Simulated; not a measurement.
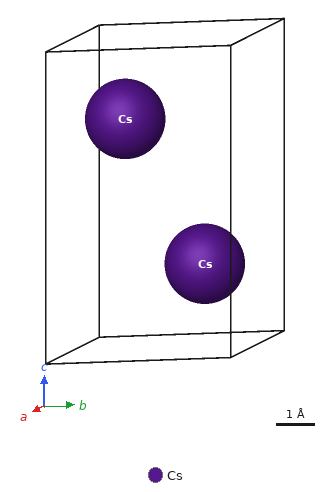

**Figure 1.** The structure as given in the input (spheres-only view of the cell of the calculation, seen slightly off an axis).

Single-point calculation, with input and output: Cs

System: Cs (2 atoms in the cell).
Method: DFT LDA, scalar-relativistic, plane waves, PAW, no spin polarisation.

The structure derives from a Materials Project entry.

Input file:
```yaml
crystal:
  lattice:
    - [5.1206602707, 0.0, 0.0]
    - [-2.5603301354, 4.4346218786, 0.0]
    - [0.0, 0.0, 8.4871234797]
  atoms:
    - { symbol: Cs, position: [0.3333333333, 0.6666666667, 0.25] }
    - { symbol: Cs, position: [0.6666666667, 0.3333333333, 0.75] }
basis:
  ecutwfc: 420
kpoints:
  mp_grid: { grid: [12, 12, 6] }
hamiltonian:
  xc: lda
  pseudopotentials: { kind: paw }
scf:
  occupations: { method: gaussian, width: 0.15 }
output:
  forces: true
  stress: true
  eigenvalues: true
  write_density: true
  write_potential: true
  elf: true
  volumetric_format: npy
```

Launch command:
```bash
dft run input.yaml --threads 1 --pin off --max-ram 2048MiB --backend cpu --events-out ev --progress --plain --runs-dir out
```

The program's output:
```
Engine: dft, aarch64-unknown-linux-gnu
Pseudopotentials: kind: paw
Pseudopotential: Cs, paw, valence charge 9, recommended cutoff 420 eV (normal), Cs.paw
Functional definition: SPW92
  exchange = slater_x
  correlation = pw_c
Crystal: 2 atoms, lattice volume = 192.727 Å³
Basis set: ecut = 420 eV, 3803 PW (Γ)
Bands: 13, of which v1, the nominal top of the filled ones, is band 9 counted from 1 (8 counted from 0)
Symmetry: 24 space group operations
Space group: P63/mmc (ITA 194), of the structure as read, at distance tolerance 5.8e-5 Å
k-points: 76 of 864
Non-local potential: Cs, projectors of the file, l = 0: 3, l = 1: 2, l = 2: 2, l = 3: 2
PAW form: soft (Blöchl's): semilocal exchange-correlation on the pseudo side does not see the compensation charge
PAW frozen core: Cs, regenerated for the run's functional, and the local potential with it (the file was generated under x = pbe(κ = 0.804, μ = 0.2195149727645171), c = pbe(β = 0.06672455060314922))
PAW one-centre angular grid: Cs, 194 points (default); XC on 64 Gauss nodes
Initial density: superposition of atomic densities (neutral atoms: chi_scale 0, normalization atom), corrected by the library's trained network
Initial wavefunctions: pseudopotential atomic-orbital guess
Functional: x = slater, c = lda
SCF iter   1: F=—  HF=-11009.749292 eV  |F-HF|=—  |Δ(HF+E_count)|=         —  Δρ=2.11e-3  dr2=5.31e-3  ethr=1.77e-3  ⟨swp⟩=6.3  Hψ=6364  notcnv=0
preconditioner: auto → Kerker (q_TF=auto, 1.838 Å⁻¹)  [metal: Δε(μ)=0.008 eV  Ē_g=1.740 eV  σ=0.150 eV  W_gap=0.03  n_scr=22 (ndim 8)  ℏωp=3.8 eV  f_vac=0.000  D(μ)=2.77/eV (n_scr^D=22)]
SCF iter   2: F=—  HF=-11009.747277 eV  |F-HF|=—  |Δ(HF+E_count)|=   2.02e-3  Δρ=1.14e-3  dr2=1.57e-3  ethr=2.95e-5  ⟨swp⟩=2.3  Hψ=2251  notcnv=0
SCF iter   3: F=—  HF=-11009.747173 eV  |F-HF|=—  |Δ(HF+E_count)|=   1.03e-4  Δρ=1.66e-4  dr2=9.04e-5  ethr=8.72e-6  ⟨swp⟩=2.3  Hψ=1629  notcnv=0
SCF iter   4: F=—  HF=-11009.747191 eV  |F-HF|=—  |Δ(HF+E_count)|=   1.80e-5  Δρ=5.83e-5  dr2=1.54e-5  ethr=5.02e-7  ⟨swp⟩=1.8  Hψ=1076  notcnv=0
SCF iter   5: F=—  HF=-11009.747197 eV  |F-HF|=—  |Δ(HF+E_count)|=   5.57e-6  Δρ=2.14e-5  dr2=2.28e-6  ethr=8.56e-8  ⟨swp⟩=1.8  Hψ=1075  notcnv=0
SCF iter   6: F=-11009.747197 eV  HF=-11009.747197 eV  |F-HF|=2.59e-8  |Δ(HF+E_count)|=   2.63e-7  Δρ=4.93e-6  dr2=6.75e-8  ethr=5.56e-10  ⟨swp⟩=8.8  Hψ=8014  notcnv=0
SCF 1 converged in 6 iterations: F = -11009.747197 eV  dr2 = 6.75e-8
  greatest PAW one-centre occupation: 0.934 electrons in one spin orbital (limit 2), on the Cs atom at site 1 (counted from 0), in its partial waves of l = 0
SCF converged after 6 iterations
Free energy (F): -11009.747197 eV
Harris-Foulkes:  -11009.747197 eV  (|F-HF|=2.59e-8)
Internal energy: -11009.715980 eV  (E = F + TS)
E sigma→0 (E₀):  -11009.731589 eV
Entropy (-TS):   -0.031217 eV (-15.608 meV/atom)
Fermi energy:    2.797050 eV
--- Per-component energies (eV) ---
  E_band       = -172.283853
  E_kinetic    = 282.528953
  E_local      = -725.331314  (includes V_loc(G=0)·N_el)
  E_nonlocal   = 65.557503
  E_hartree    = 250.644195
  E_xc         = -342.861475
  E_vxc        = -249.626626  (∫ρ·V_xc dr)
  E_paw        = -9806.037292  (= ΣΔE_a)
  E_vpaw       = -46.697457  (= ΣTr[D̂ρ^β])
  E_aug_tail   = -0.000002  (compensation charges beyond the density's cutoff)
  E_ewald      = -734.757661
  E_core_change = 0.541113  (= ΣΔE_core)
  E_smearing   = -0.031217  (= −TS)
  E_closure    = 0.000000  (closes the sum)
  Σ components = -11009.747197   (vs F -11009.747197, Δ=0.00e0)
--- Forces (eV/Å), atoms counted from 1 ---
  atom   1  Cs     0.00000000     0.00000000     0.00000000
  atom   2  Cs    -0.00000000    -0.00000000     0.00000000
  max |Σ_I F_I| component: 1.16e-18 eV/Å
--- Stress (GPa, compression-positive) ---
        0.029522       0.000000       0.000000
       -0.000000       0.029522       0.000000
        0.000000       0.000000      -0.050047
  P = ⅓ Tr σ = 0.0030 GPa (0.030 kbar)
--- Band table (eV; the first three rows and the last of 76) ---
  k-point 0: bands = ["-20.9955", "-20.9823", "-7.8701", "-7.6527", "-7.6527", "-7.6268", "-7.6220", "-7.6220", "0.9319", "2.6468", "3.7930", "5.1999", "5.2604"]
  k-point 1: bands = ["-20.9947", "-20.9832", "-7.8546", "-7.6507", "-7.6507", "-7.6441", "-7.6241", "-7.6241", "1.0186", "2.4731", "3.8896", "5.0803", "5.2374"]
  k-point 2: bands = ["-20.9922", "-20.9856", "-7.8119", "-7.6904", "-7.6451", "-7.6451", "-7.6297", "-7.6297", "1.2671", "2.0797", "4.1220", "4.7842", "5.2230"]
  k-point 75: bands = ["-20.9776", "-20.9776", "-7.8216", "-7.8216", "-7.7771", "-7.7771", "-7.6716", "-7.6716", "3.6437", "3.6437", "3.6540", "3.6540", "4.0546"]
```

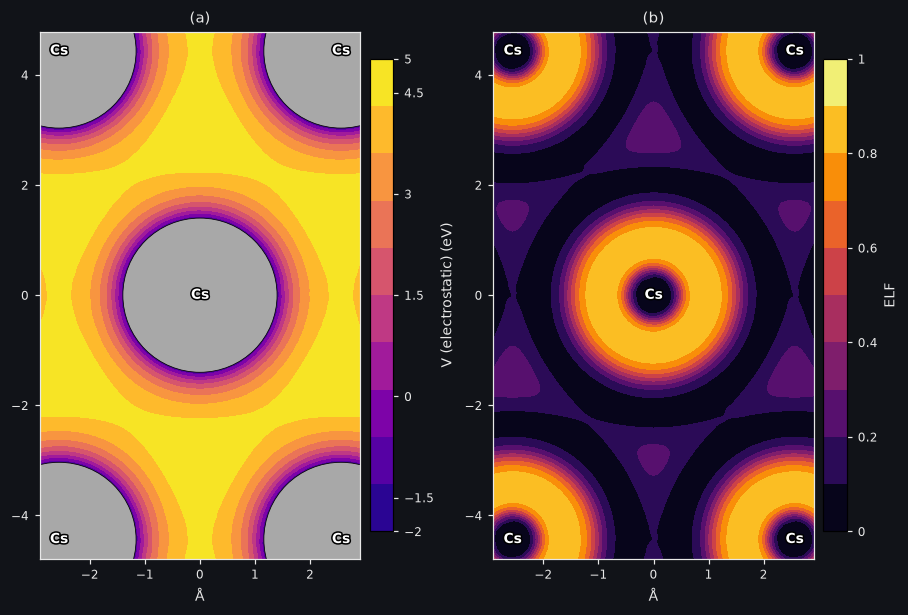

**Figure 2.** (a) electrostatic potential energy of an electron; (b) electron localisation function on the (001) plane of the conventional cell. Grey discs, where drawn, cover atomic cores. Cs–Cs (5.12 Å): the ELF is about 0.10 at the midpoint (no shared electron pair). The strong features right at Cs lie inside the PAW spheres (semicore, d or f shells) and say nothing about bonding. Outside the cores the potential energy rises away from the atoms and is highest about 2.9 Å from the nearest atoms; outside the discs it spans about 6 eV, and its zero is arbitrary. Core electrons are frozen (PAW), so the fields are smoothed inside the atomic spheres.

Summary:

```json
{"quantity": "outcome", "value": "converged"}
{"quantity": "space group (tolerance 0.01 Å)", "value": "P6₃/mmc (194)"}
{"quantity": "electrons treated", "value": "18"}
{"quantity": "free energy", "value": "−11009.7472 eV"}
{"quantity": "Fermi energy", "value": "2.797 eV"}
{"quantity": "gap on the k-point mesh", "value": "none (metallic)"}
{"quantity": "pressure", "value": "0.00 GPa"}
{"quantity": "largest force (length of the vector)", "value": "under 0.001 eV/Å"}
{"quantity": "hardware", "value": "1 thread of Arm Neoverse N1, 98 GiB of memory available, shared host"}
{"quantity": "wall time", "value": "27 s"}
{"quantity": "peak memory", "value": "0.45 GiB"}
```
